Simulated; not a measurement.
# BeBr+ (triplet): one geometry, many settings at distance Br1–Be2 = 1.854 Å

What do other methods and options give for BeBr+ (triplet) at this geometry, and how long do they take?

Computed with an electronic-structure code, Gaussian basis. Level: the settings change from run to run.

39 further runs of the same task are left out: 22 for a known fault of the program, 13 that didn't finish, 4 set aside as unsound or not needed.

## Step 1: The system

The geometry derives from a PBE0/def2-TZVP stationary point (not a proven minimum). One bond is set to the value named and the two fragments are kept rigid. No spin-orbit coupling is included. The filled d shell of Br may be among the frozen orbitals whatever the setting's name suggests; the logs give the count.

2 atoms, charge 1, spin multiplicity 3.

Atoms are counted from 1 here; the program's logs count them from 0.

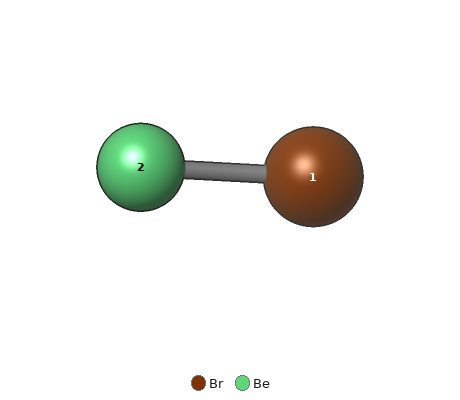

The geometry (bromine brown, beryllium green); atoms are numbered from 1 in the order of the file.

## Step 2: HF/cc-pVDZ

in.yaml

```yaml
crystal:
  periodic: [false, false, false]
  atoms:
    - {symbol: Br, position_ang: [0.000000, 0.000000, 0.000000]}
    - {symbol: Be, position_ang: [0.000000, 0.000000, 1.854000]}
basis:
  gaussian: {orbitals: cc-pVDZ}
total_charge: 1
magnetization: {spin_polarized: true, initial_magnetization: 2}
hamiltonian: {xc: hf}
accuracy: high
scf: {lower_state_search: light}
output: {forces: true, orbitals: {seedname: orbitals}}
```

Command:

```sh
$ dft run in.yaml --threads 1 --pin off --events-out ev --progress --plain --max-ram 2393MiB
```

The program printed:

```text
Functional definition: HF
  name "HF"
  cite "Fock, Z. Phys. 61, 126 (1930) doi:10.1007/BF01340294"
  parent pbe
  exchange = exact_x
  correlation = 0
756 factors; integrals over basis functions are off by at most 4.6e-9 eV
mean field evaluation 1: about -70385.2688 eV, gradient 8.7e0 eV
mean field evaluation 2: about -70385.3251 eV, gradient 8.8e0 eV
mean field evaluation 4: about -70386.2718 eV, gradient 1.4e0 eV
mean field evaluation 8: about -70386.3179 eV, gradient 1.5e-4 eV
mean field evaluation 16: about -70385.7433 eV, gradient 7.6e0 eV
mean field -70386.31788963 eV, -2586.6494728841 hartree, gradient 1.4e-8 eV, S^2 2.006161; 0 other end points of the search recorded, 0 dependent functions left out
the calculation of the forces begins
reference -70386.31788963 eV, -2586.6494728841 hartree; 20, 18 occupied and 21, 23 virtual orbitals, 756 factors
Total energy: -70386.31788963 eV, -2586.6494728841 hartree
Atom 0 at     0.000000     0.000000     0.000000 Å, force     0.000000    -0.000000    -5.538762 eV/Å
Atom 1 at     0.000000     0.000000     1.854000 Å, force    -0.000000     0.000000     5.538762 eV/Å
Dipole moment:     0.000000    -0.000000     0.326750 e Å
```

It took 4.1 s on 1 thread of AMD EPYC, shared host.

From the report: ⟨S²⟩ of the determinant 2.006 (pure triplet: 2.00).

## Step 3: CASSCF(4,5)/cc-pVDZ

in.yaml

```yaml
crystal:
  periodic: [false, false, false]
  atoms:
    - {symbol: Br, position_ang: [0.000000, 0.000000, 0.000000]}
    - {symbol: Be, position_ang: [0.000000, 0.000000, 1.854000]}
basis:
  gaussian: {orbitals: cc-pVDZ}
total_charge: 1
magnetization: {spin_polarized: false, initial_magnetization: 2}
correlation: {active_space: {window: {electrons: 4, orbitals: 5}}}
output: {forces: true}
```

Same command.

The program printed, cut to the lines that bear on the results:

```text
Functional definition: HF
  name "HF"
  cite "Fock, Z. Phys. 61, 126 (1930) doi:10.1007/BF01340294"
  parent pbe
[...]
445 factors; integrals over basis functions are off by at most 9.1e-4 eV
[...]
mean field -70386.22019645 eV, -2586.6458827258 hartree, gradient 2.8e-6 eV, S^2 2.000000; 2 other end points of the search recorded, 0 dependent functions left out
reference -70386.22019645 eV, -2586.6458827258 hartree; 20, 18 occupied and 21, 23 virtual orbitals, 445 factors
state -70386.69785486 eV, -2586.6634363488 hartree
[...]
Total energy: -70386.69785486 eV, -2586.6634363488 hartree
Atom 0 at     0.000000     0.000000     0.000000 Å, force    -0.000000     0.000000    -5.514690 eV/Å
Atom 1 at     0.000000     0.000000     1.854000 Å, force     0.000000    -0.000000     5.514690 eV/Å
Dipole moment:    -0.000000     0.000000     0.307658 e Å
```

It took 7.5 s on 1 thread of AMD EPYC, shared host.

From the report: 100 determinants; active occupations 1.98, 1.00, 1.00, 0.01, 0.01.

## Step 4: CCSD(T)/STO-3G

in.yaml

```yaml
crystal:
  periodic: [false, false, false]
  atoms:
    - {symbol: Br, position_ang: [0.000000, 0.000000, 0.000000]}
    - {symbol: Be, position_ang: [0.000000, 0.000000, 1.854000]}
basis:
  gaussian: {orbitals: STO-3G}
total_charge: 1
magnetization: {spin_polarized: false, initial_magnetization: 2}
hamiltonian: {xc: {name: B3LYP}}
correlation: {method: ccsd_t, electrons: valence}
accuracy: high
output: {forces: true}
```

The command is unchanged.

The program printed, cut to the lines that bear on the results:

```text
Functional definition: B3LYP
  name "B3LYP"
  cite "Stephens, Devlin, Chabalowski & Frisch, J. Phys. Chem. 98, 11623 (1994) doi:10.1021/j100096a001"
  cite "Becke, Phys. Rev. A 38, 3098 (1988) doi:10.1103/PhysRevA.38.3098"
  cite "Lee, Yang & Parr, Phys. Rev. B 37, 785 (1988) doi:10.1103/PhysRevB.37.785"
  cite "Vosko, Wilk & Nusair, Can. J. Phys. 58, 1200 (1980) doi:10.1139/p80-159"
[...]
296 factors; integrals over basis functions are off by at most 7.5e-9 eV
[...]
mean field -69665.85407556 eV, -2560.1729160650 hartree, gradient 4.9e-8 eV, S^2 2.000000; 0 other end points of the search recorded, 0 dependent functions left out
9 core orbitals not correlated: weight in the atoms' cores, before any rotation towards them, 1.000 or more for the frozen orbitals, at most 0.000 for the correlated occupied ones
reference -69628.42382589 eV, -2558.7973797606 hartree; 11, 9 occupied and 3, 5 virtual orbitals, 296 factors
second order -0.33295571 eV of doubles, -0.07335999 eV of singles
cycle   1  -0.44260039 eV  change   -3.8e-2 eV  update   3.1e-2
[...]
cycle  20  -0.49358293 eV  change  -5.4e-10 eV  update  8.5e-10
perturbative correction -0.01818337 eV, -0.0006682266 hartree
[...]
Total energy: -69628.93559219 eV, -2558.8161868252 hartree
Atom 0 at     0.000000     0.000000     0.000000 Å, force    -0.000000    -0.000000    -5.924037 eV/Å
Atom 1 at     0.000000     0.000000     1.854000 Å, force     0.000000     0.000000     5.924037 eV/Å
Dipole moment:    -0.000000     0.000000     0.351618 e Å
```

Wall time 8 s (1 thread of AMD EPYC, shared host).

From the report: correlation -0.5118 eV; T1 0.008; largest double amplitude 0.04. The orbitals are Kohn-Sham ones, so correlation energy and T1 don't compare with those on Hartree-Fock orbitals.

## Step 5: BCCD(T) on ROHF/cc-pVDZ

in.yaml

```yaml
crystal:
  periodic: [false, false, false]
  atoms:
    - {symbol: Br, position_ang: [0.000000, 0.000000, 0.000000]}
    - {symbol: Be, position_ang: [0.000000, 0.000000, 1.854000]}
basis:
  gaussian: {orbitals: cc-pVDZ}
total_charge: 1
magnetization: {spin_polarized: false, initial_magnetization: 2}
correlation: {method: bccd_t, electrons: valence}
scf: {omitted_lower_state_checks: [cluster_reference]}
output: {forces: true}
```

Launched as before.

The program printed, cut to the lines that bear on the results:

```text
Functional definition: HF
  name "HF"
  cite "Fock, Z. Phys. 61, 126 (1930) doi:10.1007/BF01340294"
  parent pbe
[...]
445 factors; integrals over basis functions are off by at most 9.1e-4 eV
[...]
mean field -70386.22019645 eV, -2586.6458827258 hartree, gradient 2.8e-6 eV, S^2 2.000000; 2 other end points of the search recorded, 0 dependent functions left out
9 core orbitals not correlated: weight in the atoms' cores, before any rotation towards them, 1.000 or more for the frozen orbitals, at most 0.000 for the correlated occupied ones
reference -70386.22019645 eV, -2586.6458827258 hartree; 11, 9 occupied and 21, 23 virtual orbitals, 445 factors
second order -3.20082907 eV of doubles, -0.06774979 eV of singles
cycle   1  -3.57870776 eV  change   -3.1e-1 eV  update   4.0e-2
[...]
cycle  12  -3.67820146 eV  change    6.2e-8 eV  update   3.8e-7
perturbative correction -0.07349100 eV, -0.0027007445 hartree
[...]
Total energy: -70389.97188890 eV, -2586.7837548807 hartree
Atom 0 at     0.000000     0.000000     0.000000 Å, force     0.000000     0.000000    -5.457501 eV/Å
Atom 1 at     0.000000     0.000000     1.854000 Å, force     0.000000    -0.000000     5.457501 eV/Å
Dipole moment:    -0.000000    -0.000000     0.307756 e Å
Checks for a lower state left out: cluster_reference
```

It took 13 s on 1 thread of AMD EPYC, shared host.

From the report: correlation -3.7517 eV; largest double amplitude 0.04.

## Step 6: NEVPT2(10,6)/cc-pVDZ

in.yaml

```yaml
crystal:
  periodic: [false, false, false]
  atoms:
    - {symbol: Br, position_ang: [0.000000, 0.000000, 0.000000]}
    - {symbol: Be, position_ang: [0.000000, 0.000000, 1.854000]}
basis:
  gaussian: {orbitals: cc-pVDZ}
total_charge: 1
magnetization: {spin_polarized: false, initial_magnetization: 2}
hamiltonian: {pseudopotentials: {relativity: none}}
correlation: {method: sc_nevpt2, electrons: all, active_space: {window: {electrons: 10, orbitals: 6}}}
```

Launched as before.

The program printed, cut to the lines that bear on the results:

```text
Functional definition: HF
  name "HF"
  cite "Fock, Z. Phys. 61, 126 (1930) doi:10.1007/BF01340294"
  parent pbe
[...]
445 factors; integrals over basis functions are off by at most 9.1e-4 eV
[...]
mean field -70386.22019645 eV, -2586.6458827258 hartree, gradient 2.8e-6 eV, S^2 2.000000; 2 other end points of the search recorded, 0 dependent functions left out
reference -70386.22019645 eV, -2586.6458827258 hartree; 20, 18 occupied and 21, 23 virtual orbitals, 445 factors
state -70386.22028234 eV, -2586.6458858824 hartree
state -70386.22028234 eV, -2586.6458858824 hartree; corrected -70388.82123486 eV, -2586.7414691243 hartree
[...]
WARN: 4 active orbitals are nearly empty or full. The corrections depend on them more than the energy does, and are more stable in an active space without them
Total energy: -70388.82123486 eV, -2586.7414691243 hartree
```

Run time: 37 s. Hardware: 1 thread of AMD EPYC, shared host.

From the report: 18 determinants; active occupations 2.00, 2.00, 2.00, 2.00, 1.00, 1.00. The report marks this result as in doubt.

## Step 7: CISD/def2-TZVP

in.yaml

```yaml
crystal:
  periodic: [false, false, false]
  atoms:
    - {symbol: Br, position_ang: [0.000000, 0.000000, 0.000000]}
    - {symbol: Be, position_ang: [0.000000, 0.000000, 1.854000]}
basis:
  gaussian: {orbitals: def2-TZVP}
total_charge: 1
magnetization: {spin_polarized: false, initial_magnetization: 2}
correlation: {active_space: {ras: {orbitals: [8, 2, 47], electrons: 18, max_holes: 2, max_particles: 2}, fixed_orbitals: true}}
output: {forces: true}
```

Same command.

The program printed, cut to the lines that bear on the results:

```text
Functional definition: HF
  name "HF"
  cite "Fock, Z. Phys. 61, 126 (1930) doi:10.1007/BF01340294"
  parent pbe
[...]
481 factors; integrals over basis functions are off by at most 8.3e-4 eV
[...]
mean field -70387.00330008 eV, -2586.6746612535 hartree, gradient 2.1e-6 eV, S^2 2.000000; 2 other end points of the search recorded, 0 dependent functions left out
reference -70387.00330008 eV, -2586.6746612535 hartree; 20, 18 occupied and 47, 49 virtual orbitals, 481 factors
state -70393.94262128 eV, -2586.9296766040 hartree
[...]
Total energy: -70393.94262128 eV, -2586.9296766040 hartree
Atom 0 at     0.000000     0.000000     0.000000 Å, force     0.000000    -0.000000    -5.458893 eV/Å
Atom 1 at     0.000000     0.000000     1.854000 Å, force    -0.000000     0.000000     5.458893 eV/Å
Dipole moment:     0.000000    -0.000000     0.323711 e Å
```

Wall time 1.8 min (1 thread of AMD EPYC, shared host); peak memory 0.42 GiB.

From the report: 302,028 determinants.

## Step 8: All runs side by side

Where basis and cores are those of an earlier UCCSDT(Q)/cc-pVDZ run (-70389.6220 eV), and the state is the same kind, the miss against it is given. † marks a result that the program doubts.

```
                             level  correlated  functions  energy (eV)  from UCCSDT(Q) (meV)     time
                        HF/cc-pVDZ                     41  -70386.3179                3304.1    4.1 s
               CASSCF(4,5)/cc-pVDZ                     41  -70386.6979                2924.2    7.5 s
CCSD(T)/STO-3G (on B3LYP orbitals)     valence         23  -69628.9356                            8 s
           BCCD(T) on ROHF/cc-pVDZ     valence         41  -70389.9719                           13 s
            NEVPT2(10,6)/cc-pVDZ †         all         41  -70388.8212                           37 s
                    CISD/def2-TZVP     valence         67  -70393.9426                        1.8 min
```

## Step 9: Results

| quantity | value |
| --- | --- |
| runs | 6 |
| quickest | HF/cc-pVDZ, 4.1 s |
| slowest | CISD/def2-TZVP, 1.8 min |

What this shows: Total energies in different bases, with other cores or another treatment of relativity can't be set against each other. CISD/def2-TZVP took 27 times as long as HF/cc-pVDZ; the jobs differ in more than the method. Hartree-Fock, CASSCF and CASCI lack dynamic correlation by design.
